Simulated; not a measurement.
# V (Im-3m) as a conductor: channels at the Fermi level, part 2 of 3

Is V (Im-3m) a good ballistic conductor?

unnamed code; plane-wave DFT, PBE, PAW files; ballistic transport by layer matching (Landauer), zero bias.

So far, lead conductance per cell (G₀): step 3 (current along the normal of (100)) 2.48.

## 4. Current along the normal of (110)

The cell is set up so that its first two vectors span the (110) plane. A perfect crystal passes every channel, so the count of right-moving states at the Fermi level is the result.

This run holds the same structure in another cell (a 3.026 → 2.621 Å, b 3.026 → 2.621 Å, c 3.026 → 4.279 Å, γ 90.0 → 109.5°).

Contents of input.yaml:

```yaml
crystal:
  lattice:
    - [2.6205928719, 0.0, 0.0]
    - [-0.8735309573, 2.4707186539, 0.0]
    - [0.0, 0.0, 4.2794102397]
  atoms:
    - { symbol: V, position: [0.0, 0.0, 0.0] }
    - { symbol: V, position: [0.5, 0.5, 0.5] }
hamiltonian:
  xc: pbe
scf:
  occupations: { method: fermi_dirac, width: 0.1 }
kpoints:
  mp_grid: { grid: [16, 16, 9] }
output:
  transmission:
    leads: [[0, 0]]
    kmesh: [34, 34]
    e_range: [-0.27, 0.27]
    de: 0.036
```

The run is started by

```console
> dft run input.yaml --threads 4 --pin off --max-ram 14336MiB --backend cpu --events-out ev --progress --plain --runs-dir out
```

Numbers of over 12 decimals in the logs are rounded to 6 here.

The log of the run:

```text
[...]
Crystal: 2 atoms, lattice volume = 27.708 Å³
Basis set: ecut = 420 eV, 525 PW (Γ)
Bands: 17, of which v1, the nominal top of the filled ones, is band 13 counted from 1 (12 counted from 0)
Symmetry: 16 space group operations
[...]
k-points: 365 of 2304
[...]
SCF iter   1: F=—  HF=-5824.867356 eV  |F-HF|=—  |Δ(HF+E_count)|=         —  Δρ=3.90e-3  dr2=1.20e-3  ethr=1.77e-3  ⟨swp⟩=3.8  Hψ=22526  notcnv=0
[...]
SCF iter   6: F=-5824.867771 eV  HF=-5824.867771 eV  |F-HF|=1.97e-10  |Δ(HF+E_count)|=  7.18e-10  Δρ=1.35e-6  dr2=3.22e-10  ethr=9.35e-12  ⟨swp⟩=1.0  Hψ=13945  notcnv=0
SCF 1 converged in 6 iterations: F = -5824.867771 eV  dr2 = 3.22e-10
[...]
transmission: 186 of 1842 steps passed
transmission: 372 of 1842 steps passed
[...]
transmission: 1842 of 1842 steps passed
SCF converged after 6 iterations
Free energy (F): -5824.867771 eV
[...]
Internal energy: -5824.748846 eV  (E = F + TS)
E sigma→0 (E₀):  -5824.808308 eV
Entropy (-TS):   -0.118925 eV (-59.462 meV/atom)
Fermi energy:    16.016784 eV
[...]
--- Band table (eV; the first three rows and the last of 365) ---
  k-point 0: bands = [... 9 lower, 12.9138, 14.9224, 16.4063, 16.4063, 16.4064, 17.5346, 18.3450, 18.3515]
  k-point 1: bands = [... 9 lower, 12.9013, 14.9619, 16.3551, 16.3959, 16.4924, 17.2271, 18.2923, 18.3491]
  k-point 2: bands = [... 9 lower, 12.8123, 15.0771, 16.2104, 16.3485, 16.6029, 16.7451, 18.1544, 18.2990]
  k-point 364: bands = [... 9 lower, 13.8041, 14.1889, 14.7622, 16.3881, 17.1273, 17.4622, 17.6987, 19.7522]
--- Transmission ---
  basis      : 63 plane waves across, 6 finite elements along
  points     : 307, standing for a mesh of 34 x 34
[...]
crystal 0  : V2, at the sites [0, 0], period 4.2794 Å: whole cells are its period
[...]
filled         : 19.1 meV over the level at which it is neutral
    channels       : 1.694637e0 a spin
[...]
slowest decay  : 0.0381 /Å at (0.2941, 0.0882)
```

Elapsed: 73 s, on 4 threads of Arm Neoverse V1, shared host; peak memory 0.41 GiB.

This step gave:

```yaml
free_energy: -5824.8678 eV
energy_at_zero_smearing: -5824.8083 eV
cell_area: 6.475 Å²
ballistic_conductance_of_the_lead: 2.03e15 S/m²
estimated_errors_of_the_lead_s_conductance: 0, 3, 1.7 % (band edges, k-mesh, distance from neutral)
lead_conductance_per_cell: 1.699 G₀
```

Per spin. Open channels, zone mean, lead against energy, zero at the Fermi level:

| energy (eV) | open channels, zone mean, lead |
| --- | --- |
| -0.270 | 1.88 |
| -0.234 | 2.00 |
| -0.198 | 1.97 |
| -0.162 | 1.94 |
| -0.126 | 1.92 |
| -0.090 | 1.85 |
| -0.054 | 1.78 |
| -0.018 | 1.71 |
| 0.018 | 1.69 |
| 0.054 | 1.61 |
| 0.090 | 1.54 |
| 0.126 | 1.45 |
| 0.162 | 1.38 |
| 0.198 | 1.36 |
| 0.234 | 1.29 |
| 0.270 | 1.24 |

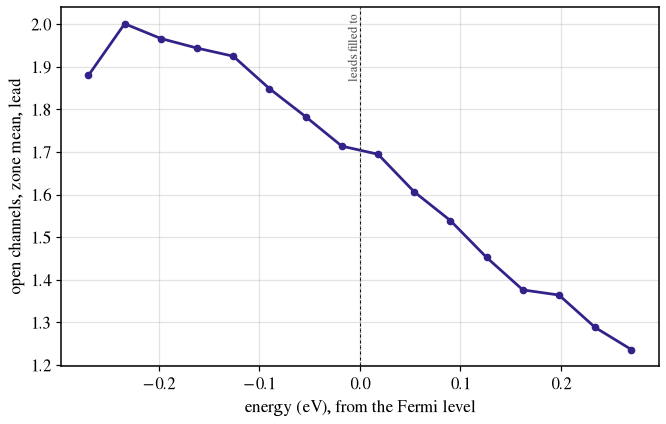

Open channels, zone mean, lead against energy.

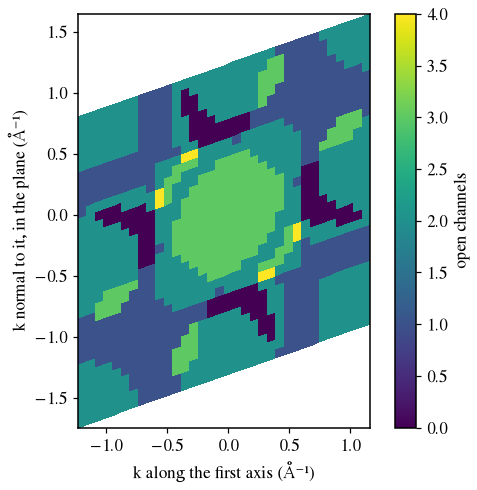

Open channels over k1 and k2. At -0.0180 eV from the Fermi level (the log's summary may quote the solved energy on the other side of it).

K parallel (0, 0); listed up to 1.5 Å⁻¹. Table of Im kz of the slowest decaying states by energy, zero at the Fermi level:

| energy (eV) | decay 1 (Å⁻¹) | decay 2 (Å⁻¹) | decay 3 (Å⁻¹) | decay 4 (Å⁻¹) |
| --- | --- | --- | --- | --- |
| -0.270 | 0.186 | 0.443 | 0.872 | 1.36 |
| -0.234 | 0.171 | 0.431 | 0.859 | 1.35 |
| -0.198 | 0.153 | 0.418 | 0.845 | 1.35 |
| -0.162 | 0.132 | 0.406 | 0.831 | 1.35 |
| -0.126 | 0.106 | 0.393 | 0.817 | 1.34 |
| -0.090 | 0.0673 | 0.379 | 0.802 | 1.34 |
| -0.054 | 0.365 | 0.786 | 1.33 | - |
| -0.018 | 0.350 | 0.769 | 1.33 | - |
| 0.018 | 0.335 | 0.752 | 1.32 | - |
| 0.054 | 0.318 | 0.733 | 1.32 | - |
| 0.090 | 0.301 | 0.714 | 1.31 | - |
| 0.126 | 0.283 | 0.693 | 1.31 | - |
| 0.162 | 0.263 | 0.670 | 1.30 | - |
| 0.198 | 0.241 | 0.645 | 1.29 | - |
| 0.234 | 0.218 | 0.618 | 1.29 | - |
| 0.270 | 0.191 | 0.587 | 1.28 | - |

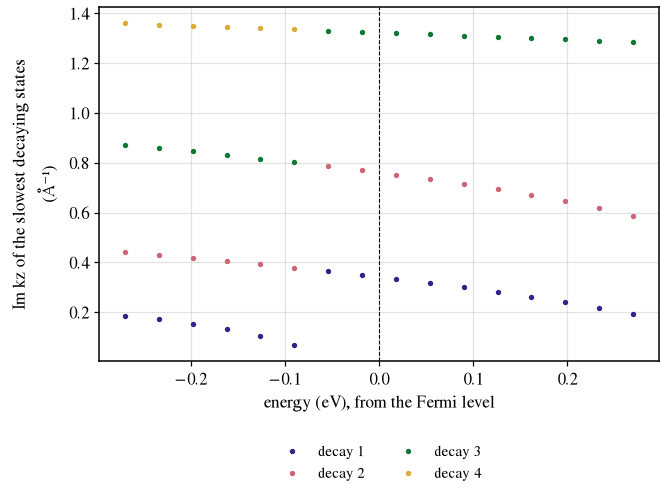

Im kz of the slowest decaying states against energy.

The ballistic conductance of the lead is 2.0e15 S/m², 3.0 % under the 2.1e15 S/m² of the last finished run, no more than the error estimates, leads' steps apart, of 2.5 and 3 % together.

## 5. Current along the normal of (111)

System of this step: V. It takes space group Im-3m (No. 229, cubic). Conventional cell: a = 3.026 Å, b = 3.026 Å, c = 3.026 Å, α = 90.00°, β = 90.00°, γ = 90.00°. Nearest to V lie 8 V at 2.62 Å. built on the (1 1 1) plane.

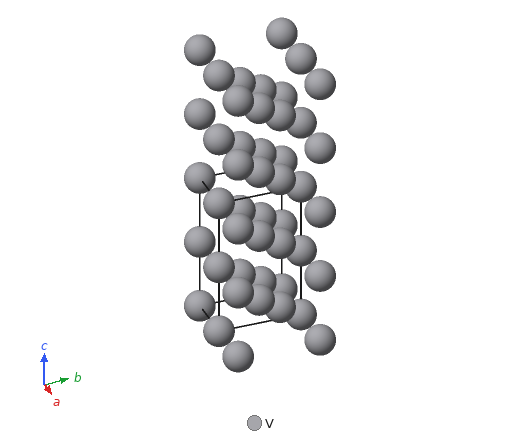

The cell of this step (vanadium grey). 2×1×2 cells are drawn. Some periodic images of atoms are drawn too.

Contents of input.yaml:

```yaml
crystal:
  lattice:
    - [4.2794102397, 0.0, 0.0]
    - [-2.1397051199, 3.7060779808, 0.0]
    - [0.0, 0.0, 5.2411857437]
  atoms:
    - { symbol: V, position: [0.0, 0.0, 0.0] }
    - { symbol: V, position: [0.3333333333, 0.6666666667, 0.1666666667] }
    - { symbol: V, position: [0.6666666667, 0.3333333333, 0.3333333333] }
    - { symbol: V, position: [0.0, 0.0, 0.5] }
    - { symbol: V, position: [0.3333333333, 0.6666666667, 0.6666666667] }
    - { symbol: V, position: [0.6666666667, 0.3333333333, 0.8333333333] }
hamiltonian:
  xc: pbe
scf:
  occupations: { method: fermi_dirac, width: 0.1 }
kpoints:
  mp_grid: { grid: [11, 11, 8] }
output:
  transmission:
    leads: [[0, 0]]
    kmesh: [22, 22]
    e_range: [-0.27, 0.27]
    de: 0.036
```

The log of the run:

```text
[...]
Crystal: 6 atoms, lattice volume = 83.124 Å³
Basis set: ecut = 420 eV, 1607 PW (Γ)
Bands: 47, of which v1, the nominal top of the filled ones, is band 39 counted from 1 (38 counted from 0)
Symmetry: 72 space group operations
[...]
k-points: 110 of 968
[...]
SCF iter   1: F=—  HF=-17474.604477 eV  |F-HF|=—  |Δ(HF+E_count)|=         —  Δρ=3.90e-3  dr2=3.55e-3  ethr=1.77e-3  ⟨swp⟩=4.6  Hψ=16924  notcnv=0
[...]
SCF iter   7: F=-17474.605518 eV  HF=-17474.605518 eV  |F-HF|=3.39e-9  |Δ(HF+E_count)|=   3.24e-8  Δρ=2.45e-6  dr2=4.53e-9  ethr=1.28e-10  ⟨swp⟩=2.4  Hψ=10851  notcnv=0
SCF 1 converged in 7 iterations: F = -17474.605518 eV  dr2 = 4.53e-9
[...]
transmission: 42 of 364 steps passed
transmission: 77 of 364 steps passed
[...]
transmission: 364 of 364 steps passed
SCF converged after 7 iterations
Free energy (F): -17474.605518 eV
[...]
Internal energy: -17474.252722 eV  (E = F + TS)
E sigma→0 (E₀):  -17474.429120 eV
Entropy (-TS):   -0.352796 eV (-58.799 meV/atom)
Fermi energy:    16.016629 eV
[...]
--- Band table (eV; the first three rows and the last of 110) ---
  k-point 0: bands = [... 35 lower, 15.0684, 15.0684, 15.0684, 15.0684, 16.4065, 16.4068, 16.4068, 18.3519, ... 4 higher]
  k-point 1: bands = [... 35 lower, 15.0580, 15.0580, 15.1266, 15.1266, 16.3744, 16.3744, 16.4914, 18.3285, ... 4 higher]
  k-point 2: bands = [... 35 lower, 15.0949, 15.2245, 15.2901, 15.2901, 16.2720, 16.2720, 16.7439, 18.2765, ... 4 higher]
  k-point 109: bands = [... 35 lower, 15.1364, 15.7435, 15.7435, 15.8216, 15.8216, 16.0456, 16.0456, 17.4326, ... 4 higher]
--- Transmission ---
  basis      : 139 plane waves across, 7 finite elements along
  points     : 52, standing for a mesh of 22 x 22
[...]
crystal 0  : V6, at the sites [0, 0], period 5.2412 Å: whole cells are its period
[...]
filled         : 19.3 meV over the level at which it is neutral
    channels       : 4.072314e0 a spin
[...]
```

Elapsed: 3.6 min, on 4 threads; peak memory 0.64 GiB; 13 min of CPU time.

This step gave:

```
free energy                                : -17474.6055 eV
energy at zero smearing                    : -17474.4291 eV
cell area                                  : 15.86 Å²
ballistic conductance of the lead          : 2.02e15 S/m²
estimated errors of the lead's conductance : 0, 1.7, 2.1 % (band edges, k-mesh, distance from neutral)
lead conductance per cell                  : 4.135 G₀
```

Per spin. Table of open channels, zone mean, lead by energy, zero at the Fermi level:

| energy (eV) | open channels, zone mean, lead |
| --- | --- |
| -0.270 | 4.67 |
| -0.234 | 4.75 |
| -0.198 | 4.84 |
| -0.162 | 4.64 |
| -0.126 | 4.67 |
| -0.090 | 4.58 |
| -0.054 | 4.44 |
| -0.018 | 4.15 |
| 0.018 | 4.07 |
| 0.054 | 3.89 |
| 0.090 | 3.80 |
| 0.126 | 3.65 |
| 0.162 | 3.48 |
| 0.198 | 3.32 |
| 0.234 | 3.20 |
| 0.270 | 2.96 |

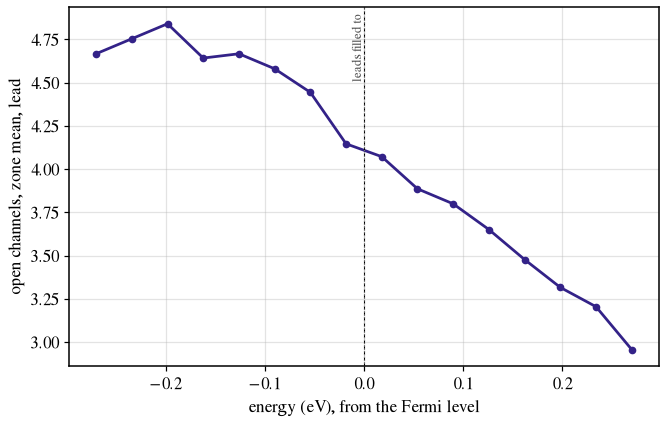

Open channels, zone mean, lead, plotted against energy.

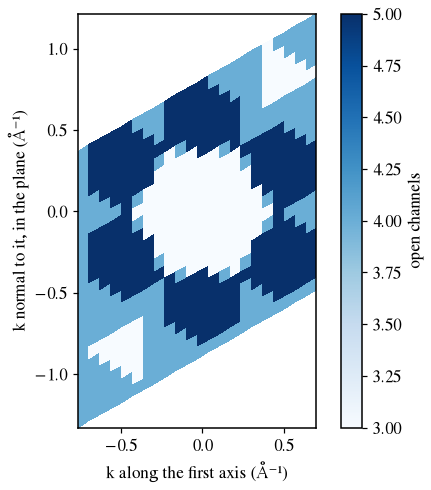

Open channels over k1 and k2. At -0.0180 eV from the Fermi level (the log's summary may quote the solved energy on the other side of it).

K parallel (0, 0); listed up to 1.5 Å⁻¹. The Im kz of the slowest decaying states by energy, zero at the Fermi level:

| energy (eV) | decay 1 (Å⁻¹) | decay 2 (Å⁻¹) | decay 3 (Å⁻¹) | decay 4 (Å⁻¹) |
| --- | --- | --- | --- | --- |
| -0.270 | 0.338 | 0.414 | 0.475 | 1.14 |
| -0.234 | 0.345 | 0.403 | 0.485 | 1.13 |
| -0.198 | 0.352 | 0.391 | 0.494 | 1.12 |
| -0.162 | 0.359 | 0.379 | 0.502 | 1.11 |
| -0.126 | 0.365 | 0.367 | 0.511 | 1.10 |
| -0.090 | 0.354 | 0.371 | 0.518 | 1.09 |
| -0.054 | 0.341 | 0.377 | 0.526 | 1.08 |
| -0.018 | 0.327 | 0.383 | 0.533 | 1.06 |
| 0.018 | 0.312 | 0.388 | 0.539 | 1.05 |
| 0.054 | 0.297 | 0.394 | 0.545 | 1.04 |
| 0.090 | 0.280 | 0.399 | 0.551 | 1.03 |
| 0.126 | 0.263 | 0.404 | 0.557 | 1.01 |
| 0.162 | 0.245 | 0.409 | 0.562 | 0.997 |
| 0.198 | 0.225 | 0.414 | 0.567 | 0.983 |
| 0.234 | 0.202 | 0.419 | 0.572 | 0.967 |
| 0.270 | 0.178 | 0.423 | 0.576 | 0.951 |

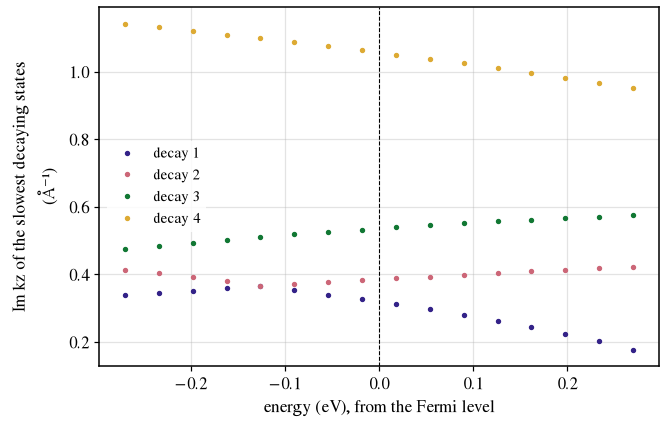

Im kz of the slowest decaying states, plotted against energy.

The ballistic conductance of the lead is 2.0e15 S/m², 0.62 % under the 2.0e15 S/m² of the last finished run, within the error estimates, leads' steps apart, of 3 and 2.1 %.

## 6. Figures of merit

This step: plane-wave DFT, PBE, PAW files; ballistic transport by layer matching (Landauer), zero bias; Drude sums at 300 K from the states by energy.

Numbers from this step:

```
neutral level                                   : -0.01895 eV from the run's Fermi level
DOS at the Fermi level                          : 1.859 states/eV a cell
DOS at the Fermi level per atom                 : 1.859 states/eV an atom
plasma energies                                 : 7.827, 7.827, 7.827 eV
r.m.s. Fermi speed                              : 417992 m/s
resistivity × relaxation time, principal values : 7.99e-22, 7.99e-22, 7.99e-22 Ω m s
resistivity × relaxation time                   : 7.99e-22 Ω m s
```

Conductivity over relaxation time, 300 K, Cartesian axes of the cell (S/(m s)):

```
1251859999999999868928                  -2786                   2786
                 -2786 1251859999999999868928                   2786
                  2786                   2786 1251859999999999868928
```

The density of states, thermal kernel of 300 K has structure finer than the step of the table below, so its rows give means over 0.2 eV, whole bins alone (the curve runs from -1.5 to 1.5 eV). Peaks (eV: height): -1.10: 2.71, -0.20: 2.41.

Table of density of states, thermal kernel of 300 K by energy, zero at the neutral level; means over each step:

| energy (eV) | density of states, thermal kernel of 300 K (states/eV a cell) |
| --- | --- |
| -1.4 | 0.576 |
| -1.2 | 1.81 |
| -1.0 | 2.40 |
| -0.8 | 2.01 |
| -0.6 | 1.95 |
| -0.4 | 1.97 |
| -0.2 | 2.32 |
| 0.0 | 1.87 |
| 0.2 | 1.43 |
| 0.4 | 0.927 |
| 0.6 | 0.529 |
| 0.8 | 0.499 |
| 1.0 | 0.533 |
| 1.2 | 0.633 |
| 1.4 | 0.903 |

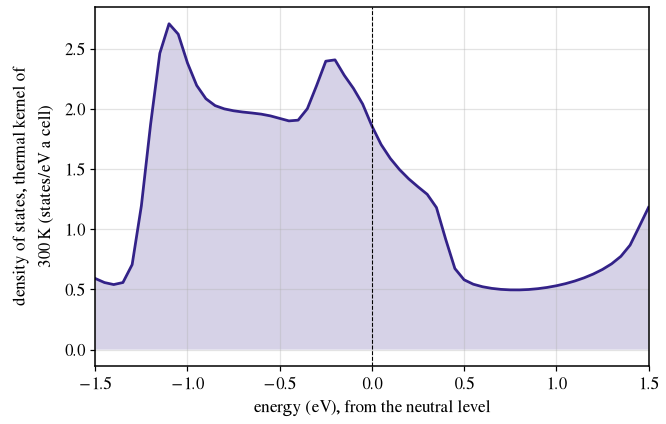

Density of states, thermal kernel of 300 K against energy.

The squared plasma energy, xx = yy = zz by chemical potential, zero at the neutral level:

| chemical potential (eV) | squared plasma energy, xx = yy = zz (eV²) |
| --- | --- |
| -1.4 | 17.6 |
| -1.2 | 21.2 |
| -1.0 | 31.8 |
| -0.8 | 40.0 |
| -0.6 | 45.0 |
| -0.4 | 45.5 |
| -0.2 | 60.3 |
| 0.0 | 61.3 |
| 0.2 | 53.7 |
| 0.4 | 42.2 |
| 0.6 | 35.9 |
| 0.8 | 32.9 |
| 1.0 | 32.1 |
| 1.2 | 33.1 |
| 1.4 | 36.3 |

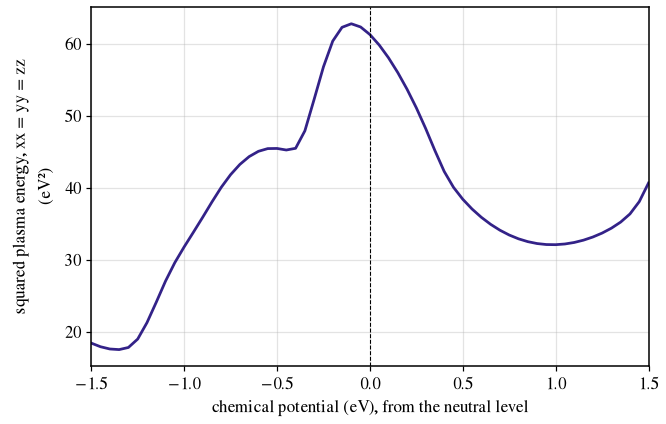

Squared plasma energy, xx = yy = zz against chemical potential.

The last column is rho x lambda for a spherical Fermi surface alone. Sharvin, by row:

| run | G per area (S/m²) | 0.75 / (G per area) (Ω m²) |
| --- | --- | --- |
| hkl100 | 2.10e15 | 3.58e-16 |
| hkl110 | 2.03e15 | 3.69e-16 |
| hkl111 | 2.02e15 | 3.71e-16 |

## 7. Transmission mesh of span 20 Å

This step: plane-wave DFT, PBE, PAW files; ballistic transport by layer matching (Landauer), zero bias.

System of this step: V. It takes space group Im-3m (No. 229, cubic). The conventional cell has a = 3.026 Å, b = 3.026 Å, c = 3.026 Å, α = 90.00°, β = 90.00°, γ = 90.00°. V has 8 V at 2.62 Å nearest. built on the (1 1 0) plane.

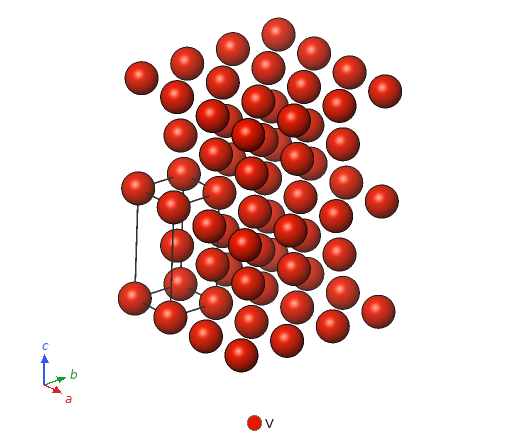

The cell of this step (vanadium red). 3×3×2 cells are drawn. Some periodic images of atoms are drawn too.

Contents of input.yaml:

```yaml
crystal:
  lattice:
    - [2.6205928719, 0.0, 0.0]
    - [-0.8735309573, 2.4707186539, 0.0]
    - [0.0, 0.0, 4.2794102397]
  atoms:
    - { symbol: V, position: [0.0, 0.0, 0.0] }
    - { symbol: V, position: [0.5, 0.5, 0.5] }
hamiltonian:
  xc: pbe
scf:
  occupations: { method: fermi_dirac, width: 0.1 }
kpoints:
  mp_grid: { grid: [16, 16, 9] }
output:
  transmission:
    leads: [[0, 0]]
    kmesh: [10, 10]
    e_range: [-0.27, 0.27]
    de: 0.036
```

The log of the run:

```text
[...]
Crystal: 2 atoms, lattice volume = 27.708 Å³
Basis set: ecut = 420 eV, 525 PW (Γ)
Bands: 17, of which v1, the nominal top of the filled ones, is band 13 counted from 1 (12 counted from 0)
Symmetry: 16 space group operations
[...]
k-points: 365 of 2304
[...]
SCF iter   1: F=—  HF=-5824.867356 eV  |F-HF|=—  |Δ(HF+E_count)|=         —  Δρ=3.90e-3  dr2=1.20e-3  ethr=1.77e-3  ⟨swp⟩=3.8  Hψ=22526  notcnv=0
[...]
SCF iter   6: F=-5824.867771 eV  HF=-5824.867771 eV  |F-HF|=1.97e-10  |Δ(HF+E_count)|=  7.18e-10  Δρ=1.35e-6  dr2=3.22e-10  ethr=9.35e-12  ⟨swp⟩=1.0  Hψ=13945  notcnv=0
SCF 1 converged in 6 iterations: F = -5824.867771 eV  dr2 = 3.22e-10
[...]
transmission: 24 of 186 steps passed
transmission: 42 of 186 steps passed
[...]
transmission: 186 of 186 steps passed
SCF converged after 6 iterations
Free energy (F): -5824.867771 eV
[...]
Internal energy: -5824.748846 eV  (E = F + TS)
E sigma→0 (E₀):  -5824.808308 eV
Entropy (-TS):   -0.118925 eV (-59.462 meV/atom)
Fermi energy:    16.016784 eV
[...]
--- Band table (eV; the first three rows and the last of 365) ---
  k-point 0: bands = [... 9 lower, 12.9138, 14.9224, 16.4063, 16.4063, 16.4064, 17.5346, 18.3450, 18.3515]
  k-point 1: bands = [... 9 lower, 12.9013, 14.9619, 16.3551, 16.3959, 16.4924, 17.2271, 18.2923, 18.3491]
  k-point 2: bands = [... 9 lower, 12.8123, 15.0771, 16.2104, 16.3485, 16.6029, 16.7451, 18.1544, 18.2990]
  k-point 364: bands = [... 9 lower, 13.8041, 14.1889, 14.7622, 16.3881, 17.1273, 17.4622, 17.6987, 19.7522]
--- Transmission ---
  basis      : 63 plane waves across, 6 finite elements along
  points     : 31, standing for a mesh of 10 x 10
[...]
crystal 0  : V2, at the sites [0, 0], period 4.2794 Å: whole cells are its period
[...]
filled         : 16.8 meV over the level at which it is neutral
    channels       : 1.570000e0 a spin
[...]
slowest decay  : 0.1429 /Å at (0.3000, 0.0000)
```

Run time: 9.6 s. Hardware: 4 threads; peak memory 0.41 GiB; 33 s of CPU time.

The run finished with changed settings (output.transmission.kmesh = [10, 10]); it serves as a test.

(Continued in part 3 of 3.)

[Logs are printed without paths, hosts, clocks, repeated set-up lines and the standing remarks that a program may print on its own settings, such as how far it seeks lower states.]

[Hosts, paths, dates, database ids (printed as entryN), source tags and the programs' standing remarks are cut or masked in the printed files.]
